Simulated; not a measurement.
# TiAl₂: a line through a two-coordinate scan

How does the energy of TiAl2 (Cmmm, No. 65; 6 atoms in the cell) vary with stretch along c over the lengths across it, at volume per atom = 17.87 Å³?

Program: an electronic-structure code. Level of theory: DFT PBE, scalar-relativistic, plane waves, PAW. These are calculated values, not measurements.

16 further runs of the same task are left out: 16 set aside as unsound or not needed.

### 1 The starting structure

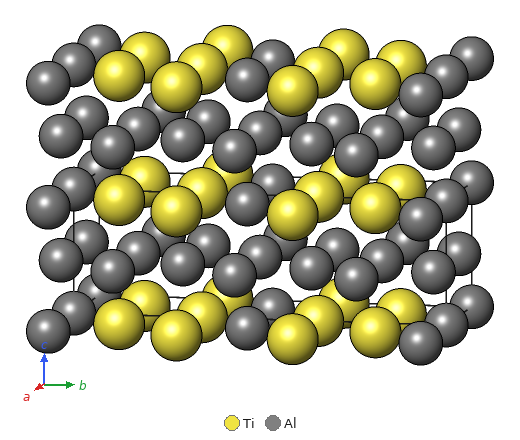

The starting structure, seen slightly off an axis (titanium yellow, aluminium grey). 2×1×2 cells are drawn. Atoms on the faces are drawn again on the opposite ones. The cell drawn here is the conventional one.

Coordinates:

```
CELL_PARAMETERS angstrom
1.96651 -6.07397 0.00000
1.96651 6.07397 0.00000
0.00000 0.00000 4.00750
ATOMIC_POSITIONS crystal
Ti 0.65602 0.34398 0.00000
Ti 0.34398 0.65602 0.00000
Al 0.00000 0.00000 0.00000
Al 0.82709 0.17291 0.50000
Al 0.17291 0.82709 0.50000
Al 0.50000 0.50000 0.50000
```

It is the result of an earlier relaxation at this level (volume 15.96 Å³/atom; gap on the mesh: none (metal)).

### 2 Plan of the line

The energy is mapped over volume and the cell's shape.

The axes are (1) volume per atom: 7 values from 14.04 to 17.87 Å³; (2) stretch along c over the lengths across it, relative to the relaxed cell: 7 values from 0.923 to 1.083.

Nothing else is relaxed (fractional coordinates fixed). Energies count from the relaxed crystal. Points are written as (first, second).

### 3 Point (17.87 Å³, 0.923)

input.yaml reads:

```yaml
crystal:
  lattice:
    - [2.0975130869, -6.4786029218, 0.0]
    - [2.0975130869, 6.4786029218, 0.0]
    - [0.0, 0.0, 3.9453366586]
  atoms:
    - { symbol: Ti, position: [0.6560238671, 0.3439761329, 0.0] }
    - { symbol: Ti, position: [0.3439761329, 0.6560238671, 0.0] }
    - { symbol: Al, position: [0.0, 0.0, 0.0] }
    - { symbol: Al, position: [0.8270925779, 0.1729074221, 0.5] }
    - { symbol: Al, position: [0.1729074221, 0.8270925779, 0.5] }
    - { symbol: Al, position: [0.5, 0.5, 0.5] }
basis:
  ecutwfc: 520.0
kpoints:
  mp_grid: { grid: [12, 12, 12] }
hamiltonian:
  xc: pbe
  pseudopotentials: { kind: paw, paw: { folder: soft_1 } }
scf:
  occupations: { method: gaussian, width: 0.15 }
output:
  forces: true
  stress: true
  eigenvalues: true
```

Started as:

```bash
$ dft run input.yaml --threads 4 --pin off --max-ram 8192MiB --backend cpu --events-out ev --progress --plain --runs-dir out
```

Log, shortened:

```text
Warning: RAYON_NUM_THREADS=4 ignored (pool sized by the plan → 4); use --threads N
[...]
Pseudopotentials: kind: paw
Pseudopotential: Ti, paw, valence charge 12, recommended cutoff 420 eV (normal), <dir>
Pseudopotential: Al, paw, valence charge 3, recommended cutoff 420 eV (normal), <dir>
Functional definition: PBE
[...]
Crystal: 6 atoms, lattice volume = 107.226 Å³
Basis set: ecut = 520 eV, 2897 PW (Γ), exchange–correlation on 108×108×60 points (8 copies of the dense FFT grid, shifted against one another)
Bands: 24, of which v1, the nominal top of the filled ones, is band 18 counted from 1 (17 counted from 0)
Symmetry: 8 space group operations
Space group: Cmmm (ITA 65), of the structure as read, at distance tolerance 4.8e-5 Å
k-points: 301 of 1728
[...]
SCF iter   1: F=—  HF=-7151.855521 eV  |F-HF|=—  |Δ(HF+E_count)|=         —  Δρ=3.11e-2  dr2=1.35e0  ethr=3.10e-3  ⟨swp⟩=6.0  Hψ=32166  notcnv=0
[...]
SCF iter   8: F=-7151.402363 eV  HF=-7151.402363 eV  |F-HF|=2.68e-9  |Δ(HF+E_count)|=   3.75e-8  Δρ=2.16e-6  dr2=4.18e-9  ethr=2.78e-10  ⟨swp⟩=7.3  Hψ=27262  notcnv=0
[...]
SCF converged after 8 iterations
Free energy (F): -7151.402363 eV
[...]
E sigma→0 (E₀):  -7151.382429 eV
Entropy (-TS):   -0.039867 eV (-6.644 meV/atom)
Fermi energy:    8.924049 eV
[...]
--- Forces (eV/Å), atoms counted from 1 ---
  atom   1  Ti     0.00000000     0.20962039     0.00000000
  atom   2  Ti     0.00000000    -0.20962039    -0.00000000
  atom   3  Al     0.00000000    -0.00000000     0.00000000
  atom   4  Al     0.00000000     0.15439890     0.00000000
  atom   5  Al     0.00000000    -0.15439890    -0.00000000
  atom   6  Al     0.00000000     0.00000000     0.00000000
[...]
--- Stress (GPa, compression-positive) ---
      -11.980447       0.000000       0.000000
        0.000000     -12.328707      -0.000000
        0.000000      -0.000000      -4.776363
  P = ⅓ Tr σ = -9.6952 GPa (-96.952 kbar)
--- Band table (eV; the first three rows and the last of 301) ---
  k-point 0: bands = ["-48.0604", "-48.0486", "-24.3508", "-24.3464", "-24.3374", "-24.3361", "-24.2983", "-24.2597", "-0.5040", "3.0108", "3.1661", "7.0151", "7.0638", "7.3571", "7.7645", "8.1813", "8.3499", "8.7446", "9.3174", "9.4666", "9.5622", "9.5702", "9.7838", "11.4656"]
[...]
```

Wall time 16 s (4 threads of Intel Xeon Platinum 8488C (Sapphire Rapids), shared host); peak memory 1.1 GiB.

On the map this point reads 88 meV/atom.

### 4 Point (17.87 Å³, 0.948)

Changes to input.yaml since step 3:

```diff
@@ -2,5 +2,5 @@
   lattice:
-    - [2.0975130869, -6.4786029218, 0.0]
-    - [2.0975130869, 6.4786029218, 0.0]
-    - [0.0, 0.0, 3.9453366586]
+    - [2.0789105367, -6.4211450985, 0.0]
+    - [2.0789105367, 6.4211450985, 0.0]
+    - [0.0, 0.0, 4.0162600504]
   atoms:
```

Started as:

```bash
$ dft run input.yaml --threads 4 --pin off --max-ram 8192MiB --backend cpu --events-out ev --progress --plain --runs-dir out
```

Log, shortened:

```text
[...]
SCF converged after 8 iterations
Free energy (F): -7151.478111 eV
[...]
E sigma→0 (E₀):  -7151.459383 eV
Entropy (-TS):   -0.037457 eV (-6.243 meV/atom)
Fermi energy:    8.914342 eV
[...]
--- Forces (eV/Å), atoms counted from 1 ---
  atom   1  Ti     0.00000000     0.18192336     0.00000000
  atom   2  Ti     0.00000000    -0.18192336     0.00000000
  atom   3  Al     0.00000000     0.00000000     0.00000000
  atom   4  Al     0.00000000     0.13857501     0.00000000
  atom   5  Al     0.00000000    -0.13857501     0.00000000
  atom   6  Al     0.00000000     0.00000000     0.00000000
[...]
--- Stress (GPa, compression-positive) ---
      -11.443056       0.000000       0.000000
        0.000000     -11.651718       0.000000
        0.000000       0.000000      -6.274726
  P = ⅓ Tr σ = -9.7898 GPa (-97.898 kbar)
--- Band table (eV; the first three rows and the last of 301) ---
  k-point 0: bands = ["-48.0668", "-48.0535", "-24.3692", "-24.3530", "-24.3455", "-24.3415", "-24.2933", "-24.2570", "-0.5037", "3.0539", "3.2158", "6.9778", "7.1772", "7.3942", "7.5756", "8.2537", "8.4035", "8.5440", "9.2866", "9.5120", "9.5199", "9.6463", "9.7714", "11.5395"]
[...]
```

Wall time 17 s (4 threads of Intel Xeon Platinum 8488C (Sapphire Rapids), shared host); peak memory 1.1 GiB.

Energy on the map's scale: 76 meV/atom.

### 5 Changing settings: preconditioner kerker_dos, ecutwfc left out

Changes to input.yaml since step 4:

```diff
@@ -12,4 +12,2 @@
     - { symbol: Al, position: [0.5, 0.5, 0.5] }
-basis:
-  ecutwfc: 520.0
 kpoints:
@@ -21,5 +19,6 @@
   occupations: { method: gaussian, width: 0.15 }
+  mixing: { preconditioner: kerker_dos }
 output:
   forces: true
+  eigenvalues: true
   stress: true
-  eigenvalues: true
```

Started as:

```bash
$ dft run input.yaml --threads 4 --pin off --max-ram 8192MiB --backend cpu --events-out ev --progress --plain --runs-dir out
```

Log, shortened:

```text
Warning: RAYON_NUM_THREADS=4 ignored (pool sized by the plan → 4); use --threads N
[...]
[... 4 set-up lines as earlier in the session ...]
[...]
Crystal: 6 atoms, lattice volume = 107.226 Å³
Basis set: ecut = 420 eV, 2099 PW (Γ), exchange–correlation on 96×96×54 points (8 copies of the dense FFT grid, shifted against one another)
Bands: 24, of which v1, the nominal top of the filled ones, is band 18 counted from 1 (17 counted from 0)
[... 2 set-up lines as earlier in the session ...]
k-points: 301 of 1728
[...]
SCF iter   1: F=—  HF=-7151.930234 eV  |F-HF|=—  |Δ(HF+E_count)|=         —  Δρ=3.14e-2  dr2=1.35e0  ethr=3.10e-3  ⟨swp⟩=6.0  Hψ=31801  notcnv=0
[...]
SCF iter   8: F=-7151.474121 eV  HF=-7151.474121 eV  |F-HF|=5.46e-8  |Δ(HF+E_count)|=   1.13e-7  Δρ=7.17e-6  dr2=6.49e-8  ethr=2.78e-10  ⟨swp⟩=7.6  Hψ=30140  notcnv=0
[...]
SCF converged after 8 iterations
Free energy (F): -7151.474121 eV
[...]
E sigma→0 (E₀):  -7151.455393 eV
Entropy (-TS):   -0.037457 eV (-6.243 meV/atom)
Fermi energy:    8.914576 eV
[...]
--- Forces (eV/Å), atoms counted from 1 ---
  atom   1  Ti     0.00000000     0.18251403     0.00000000
  atom   2  Ti     0.00000000    -0.18251403     0.00000000
  atom   3  Al     0.00000000     0.00000000     0.00000000
  atom   4  Al     0.00000000     0.13823101     0.00000000
  atom   5  Al     0.00000000    -0.13823101     0.00000000
  atom   6  Al     0.00000000     0.00000000     0.00000000
[...]
--- Stress (GPa, compression-positive) ---
      -11.434798       0.000000       0.000000
        0.000000     -11.641960       0.000000
        0.000000       0.000000      -6.266967
  P = ⅓ Tr σ = -9.7812 GPa (-97.812 kbar)
--- Band table (eV; the first three rows and the last of 301) ---
[... band rows left out ...]
[...]
```

It took 13 s on 4 threads of Intel Xeon Platinum 8488C (Sapphire Rapids), shared host; peak memory 0.89 GiB.

```
    run     ending  energy change  pressure (GPa)  gap (eV)  force (eV/Å)  cycles  time
 step 4  converged              0            -9.8      0.00          0.18       8  17 s
variant  converged  +0.7 meV/atom            -9.8      0.00          0.18       8  13 s
```

Changing the mixing and cutoff moves the energy by +0.7 meV/atom.

### 6 The run at (17.87 Å³, 0.974)

Changes to input.yaml since step 4:

```diff
@@ -2,5 +2,5 @@
   lattice:
-    - [2.0789105367, -6.4211450985, 0.0]
-    - [2.0789105367, 6.4211450985, 0.0]
-    - [0.0, 0.0, 4.0162600504]
+    - [2.0605273865, -6.3643649377, 0.0]
+    - [2.0605273865, 6.3643649377, 0.0]
+    - [0.0, 0.0, 4.0882424553]
   atoms:
```

Started as:

```bash
$ dft run input.yaml --threads 4 --pin off --max-ram 8192MiB --backend cpu --events-out ev --progress --plain --runs-dir out
```

Log, shortened:

```text
Warning: RAYON_NUM_THREADS=4 ignored (pool sized by the plan → 4); use --threads N
[...]
[... 4 set-up lines as earlier in the session ...]
[...]
Crystal: 6 atoms, lattice volume = 107.226 Å³
Basis set: ecut = 520 eV, 2879 PW (Γ), exchange–correlation on 100×100×64 points (8 copies of the dense FFT grid, shifted against one another)
Bands: 24, of which v1, the nominal top of the filled ones, is band 18 counted from 1 (17 counted from 0)
[... 2 set-up lines as earlier in the session ...]
k-points: 301 of 1728
[...]
SCF iter   1: F=—  HF=-7151.987274 eV  |F-HF|=—  |Δ(HF+E_count)|=         —  Δρ=3.17e-2  dr2=1.35e0  ethr=3.10e-3  ⟨swp⟩=6.0  Hψ=32100  notcnv=0
[...]
SCF iter   8: F=-7151.526883 eV  HF=-7151.526883 eV  |F-HF|=4.40e-9  |Δ(HF+E_count)|=   3.34e-8  Δρ=2.38e-6  dr2=6.11e-9  ethr=2.78e-10  ⟨swp⟩=7.7  Hψ=27750  notcnv=0
[...]
SCF converged after 8 iterations
Free energy (F): -7151.526883 eV
[...]
E sigma→0 (E₀):  -7151.509287 eV
Entropy (-TS):   -0.035191 eV (-5.865 meV/atom)
Fermi energy:    8.911564 eV
[...]
--- Forces (eV/Å), atoms counted from 1 ---
  atom   1  Ti     0.00000000     0.14000059     0.00000000
  atom   2  Ti    -0.00000000    -0.14000059    -0.00000000
  atom   3  Al     0.00000000     0.00000000     0.00000000
  atom   4  Al     0.00000000     0.12451803     0.00000000
  atom   5  Al    -0.00000000    -0.12451803    -0.00000000
  atom   6  Al    -0.00000000     0.00000000     0.00000000
[...]
--- Stress (GPa, compression-positive) ---
      -10.755286      -0.000000       0.000000
       -0.000000     -10.842355      -0.000000
        0.000000      -0.000000      -7.906696
  P = ⅓ Tr σ = -9.8348 GPa (-98.348 kbar)
--- Band table (eV; the first three rows and the last of 301) ---
[... band rows left out ...]
[...]
```

Run time: 15 s. Hardware: 4 threads of Intel Xeon Platinum 8488C (Sapphire Rapids), shared host; peak memory 1.1 GiB.

Energy on the map's scale: 68 meV/atom.

### 7 Point (17.87 Å³, 1.000)

Changes to input.yaml since step 6:

```diff
@@ -2,5 +2,5 @@
   lattice:
-    - [2.0605273865, -6.3643649377, 0.0]
-    - [2.0605273865, 6.3643649377, 0.0]
-    - [0.0, 0.0, 4.0882424553]
+    - [2.042232796, -6.3078583115, 0.0]
+    - [2.042232796, 6.3078583115, 0.0]
+    - [0.0, 0.0, 4.1618165586]
   atoms:
```

Started as:

```bash
$ dft run input.yaml --threads 4 --pin off --max-ram 8192MiB --backend cpu --events-out ev --progress --plain --runs-dir out
```

Log, shortened:

```text
[...]
SCF converged after 8 iterations
Free energy (F): -7151.546086 eV
[...]
E sigma→0 (E₀):  -7151.529325 eV
Entropy (-TS):   -0.033521 eV (-5.587 meV/atom)
Fermi energy:    8.914526 eV
[...]
--- Forces (eV/Å), atoms counted from 1 ---
  atom   1  Ti    -0.00000000     0.08322664     0.00000000
  atom   2  Ti     0.00000000    -0.08322664    -0.00000000
  atom   3  Al     0.00000000     0.00000000     0.00000000
  atom   4  Al    -0.00000000     0.11195079     0.00000000
  atom   5  Al     0.00000000    -0.11195079    -0.00000000
  atom   6  Al     0.00000000     0.00000000     0.00000000
[...]
--- Stress (GPa, compression-positive) ---
       -9.930764       0.000000       0.000000
        0.000000      -9.907445      -0.000000
        0.000000      -0.000000      -9.621579
  P = ⅓ Tr σ = -9.8199 GPa (-98.199 kbar)
--- Band table (eV; the first three rows and the last of 301) ---
  k-point 0: bands = ["-48.0726", "-48.0560", "-24.4009", "-24.3814", "-24.3427", "-24.3366", "-24.2749", "-24.2426", "-0.5064", "3.1369", "3.3149", "6.8424", "7.1973", "7.4075", "7.4572", "8.2071", "8.3942", "8.5312", "9.2493", "9.4042", "9.6298", "9.7682", "9.8138", "11.4184"]
[...]
```

It took 18 s on 4 threads of Intel Xeon Platinum 8488C (Sapphire Rapids), shared host; peak memory 1.1 GiB.

That is 65 meV/atom from the zero.

### 8 Point (17.87 Å³, 1.027)

Changes to input.yaml since step 7:

```diff
@@ -2,5 +2,5 @@
   lattice:
-    - [2.042232796, -6.3078583115, 0.0]
-    - [2.042232796, 6.3078583115, 0.0]
-    - [0.0, 0.0, 4.1618165586]
+    - [2.0241110532, -6.2518855614, 0.0]
+    - [2.0241110532, 6.2518855614, 0.0]
+    - [0.0, 0.0, 4.2366711291]
   atoms:
```

Started as:

```bash
$ dft run input.yaml --threads 4 --pin off --max-ram 8192MiB --backend cpu --events-out ev --progress --plain --runs-dir out
```

Log, shortened:

```text
Warning: RAYON_NUM_THREADS=4 ignored (pool sized by the plan → 4); use --threads N
[...]
[... 4 set-up lines as earlier in the session ...]
[...]
Crystal: 6 atoms, lattice volume = 107.226 Å³
Basis set: ecut = 520 eV, 2883 PW (Γ), exchange–correlation on 100×100×64 points (8 copies of the dense FFT grid, shifted against one another)
Bands: 24, of which v1, the nominal top of the filled ones, is band 18 counted from 1 (17 counted from 0)
[... 2 set-up lines as earlier in the session ...]
k-points: 301 of 1728
[...]
SCF iter   1: F=—  HF=-7152.010696 eV  |F-HF|=—  |Δ(HF+E_count)|=         —  Δρ=3.21e-2  dr2=1.39e0  ethr=3.10e-3  ⟨swp⟩=6.0  Hψ=32136  notcnv=0
[...]
SCF iter   8: F=-7151.533481 eV  HF=-7151.533481 eV  |F-HF|=6.42e-9  |Δ(HF+E_count)|=   2.96e-8  Δρ=2.62e-6  dr2=8.27e-9  ethr=2.78e-10  ⟨swp⟩=4.4  Hψ=21978  notcnv=0
[...]
SCF converged after 8 iterations
Free energy (F): -7151.533481 eV
[...]
E sigma→0 (E₀):  -7151.517242 eV
Entropy (-TS):   -0.032478 eV (-5.413 meV/atom)
Fermi energy:    8.920089 eV
[...]
--- Forces (eV/Å), atoms counted from 1 ---
  atom   1  Ti     0.00000000     0.01424873     0.00000000
  atom   2  Ti    -0.00000000    -0.01424873     0.00000000
  atom   3  Al    -0.00000000     0.00000000     0.00000000
  atom   4  Al     0.00000000     0.09843588     0.00000000
  atom   5  Al    -0.00000000    -0.09843588     0.00000000
  atom   6  Al     0.00000000    -0.00000000     0.00000000
[...]
--- Stress (GPa, compression-positive) ---
       -8.990976      -0.000000       0.000000
       -0.000000      -8.865769      -0.000000
        0.000000      -0.000000     -11.355104
  P = ⅓ Tr σ = -9.7373 GPa (-97.373 kbar)
--- Band table (eV; the first three rows and the last of 301) ---
[... band rows left out ...]
[...]
```

Wall time 18 s (4 threads of Intel Xeon Platinum 8488C (Sapphire Rapids), shared host); peak memory 1.1 GiB.

On the map this point reads 67 meV/atom.

### 9 Changed: eigensolver.kind davidson, ecutwfc left out

Changes to input.yaml since step 8:

```diff
@@ -12,4 +12,2 @@
     - { symbol: Al, position: [0.5, 0.5, 0.5] }
-basis:
-  ecutwfc: 520.0
 kpoints:
@@ -21,5 +19,6 @@
   occupations: { method: gaussian, width: 0.15 }
+  eigensolver: { kind: davidson }
 output:
   forces: true
+  eigenvalues: true
   stress: true
-  eigenvalues: true
```

Started as:

```bash
$ dft run input.yaml --threads 4 --pin off --max-ram 8192MiB --backend cpu --events-out ev --progress --plain --runs-dir out
```

Log, shortened:

```text
Warning: RAYON_NUM_THREADS=4 ignored (pool sized by the plan → 4); use --threads N
[...]
[... 4 set-up lines as earlier in the session ...]
[...]
Crystal: 6 atoms, lattice volume = 107.226 Å³
Basis set: ecut = 420 eV, 2061 PW (Γ), exchange–correlation on 90×90×60 points (8 copies of the dense FFT grid, shifted against one another)
Bands: 24, of which v1, the nominal top of the filled ones, is band 18 counted from 1 (17 counted from 0)
[... 2 set-up lines as earlier in the session ...]
k-points: 301 of 1728
[...]
SCF iter   1: F=—  HF=-7151.835356 eV  |F-HF|=—  |Δ(HF+E_count)|=         —  Δρ=3.17e-2  dr2=1.33e0  ethr=1.00e-1  ⟨swp⟩=3.7  Hψ=22475  notcnv=0
[...]
SCF iter   9: F=-7151.529452 eV  HF=-7151.529452 eV  |F-HF|=5.26e-9  |Δ(HF+E_count)|=   1.03e-8  Δρ=1.33e-6  dr2=6.25e-9  ethr=1.41e-10  ⟨swp⟩=5.2  Hψ=20695  notcnv=0
[...]
SCF converged after 9 iterations
Free energy (F): -7151.529452 eV
[...]
E sigma→0 (E₀):  -7151.513212 eV
Entropy (-TS):   -0.032479 eV (-5.413 meV/atom)
Fermi energy:    8.920379 eV
[...]
--- Forces (eV/Å), atoms counted from 1 ---
  atom   1  Ti     0.00000000     0.01473493     0.00000000
  atom   2  Ti    -0.00000000    -0.01473493     0.00000000
  atom   3  Al    -0.00000000     0.00000000     0.00000000
  atom   4  Al     0.00000000     0.09806881     0.00000000
  atom   5  Al    -0.00000000    -0.09806881     0.00000000
  atom   6  Al    -0.00000000    -0.00000000     0.00000000
[...]
--- Stress (GPa, compression-positive) ---
       -8.982503      -0.000000       0.000000
       -0.000000      -8.855330      -0.000000
        0.000000      -0.000000     -11.345809
  P = ⅓ Tr σ = -9.7279 GPa (-97.279 kbar)
--- Band table (eV; the first three rows and the last of 301) ---
[... band rows left out ...]
[...]
```

Run time: 21 s. Hardware: 4 threads of Intel Xeon Platinum 8488C (Sapphire Rapids), shared host; peak memory 0.77 GiB.

```
    run     ending  energy change  pressure (GPa)  gap (eV)  force (eV/Å)  cycles  time
 step 8  converged              0            -9.7      0.00          0.10       8  18 s
variant  converged  +0.7 meV/atom            -9.7      0.00          0.10       9  21 s
```

Changing the solver and cutoff moves the energy by +0.7 meV/atom.

### 10 Grid point (17.87 Å³, 1.055)

Changes to input.yaml since step 8:

```diff
@@ -2,5 +2,5 @@
   lattice:
-    - [2.0241110532, -6.2518855614, 0.0]
-    - [2.0241110532, 6.2518855614, 0.0]
-    - [0.0, 0.0, 4.2366711291]
+    - [2.0061719263, -6.1964768585, 0.0]
+    - [2.0061719263, 6.1964768585, 0.0]
+    - [0.0, 0.0, 4.3127782507]
   atoms:
```

Started as:

```bash
$ dft run input.yaml --threads 4 --pin off --max-ram 8192MiB --backend cpu --events-out ev --progress --plain --runs-dir out
```

Log, shortened:

```text
Warning: RAYON_NUM_THREADS=4 ignored (pool sized by the plan → 4); use --threads N
[...]
[... 4 set-up lines as earlier in the session ...]
[...]
Crystal: 6 atoms, lattice volume = 107.226 Å³
Basis set: ecut = 520 eV, 2861 PW (Γ), exchange–correlation on 100×100×72 points (8 copies of the dense FFT grid, shifted against one another)
Bands: 24, of which v1, the nominal top of the filled ones, is band 18 counted from 1 (17 counted from 0)
[... 2 set-up lines as earlier in the session ...]
k-points: 301 of 1728
[...]
SCF iter   1: F=—  HF=-7151.975780 eV  |F-HF|=—  |Δ(HF+E_count)|=         —  Δρ=3.23e-2  dr2=1.41e0  ethr=3.10e-3  ⟨swp⟩=6.0  Hψ=32202  notcnv=0
[...]
SCF iter   8: F=-7151.487986 eV  HF=-7151.487986 eV  |F-HF|=6.91e-9  |Δ(HF+E_count)|=   2.61e-8  Δρ=2.64e-6  dr2=8.65e-9  ethr=2.78e-10  ⟨swp⟩=4.2  Hψ=21344  notcnv=0
[...]
SCF converged after 8 iterations
Free energy (F): -7151.487986 eV
[...]
E sigma→0 (E₀):  -7151.472070 eV
Entropy (-TS):   -0.031832 eV (-5.305 meV/atom)
Fermi energy:    8.925285 eV
[...]
--- Forces (eV/Å), atoms counted from 1 ---
  atom   1  Ti     0.00000000    -0.06487976     0.00000000
  atom   2  Ti     0.00000000     0.06487976     0.00000000
  atom   3  Al     0.00000000     0.00000000     0.00000000
  atom   4  Al     0.00000000     0.08104361     0.00000000
  atom   5  Al     0.00000000    -0.08104361     0.00000000
  atom   6  Al     0.00000000     0.00000000     0.00000000
[...]
--- Stress (GPa, compression-positive) ---
       -7.952404       0.000000       0.000000
        0.000000      -7.732428       0.000000
        0.000000       0.000000     -13.058886
  P = ⅓ Tr σ = -9.5812 GPa (-95.812 kbar)
--- Band table (eV; the first three rows and the last of 301) ---
[... band rows left out ...]
[...]
```

Run time: 19 s. Hardware: 4 threads of Intel Xeon Platinum 8488C (Sapphire Rapids), shared host; peak memory 1.1 GiB.

That is 74 meV/atom from the zero.

[end of part 1 of 2]
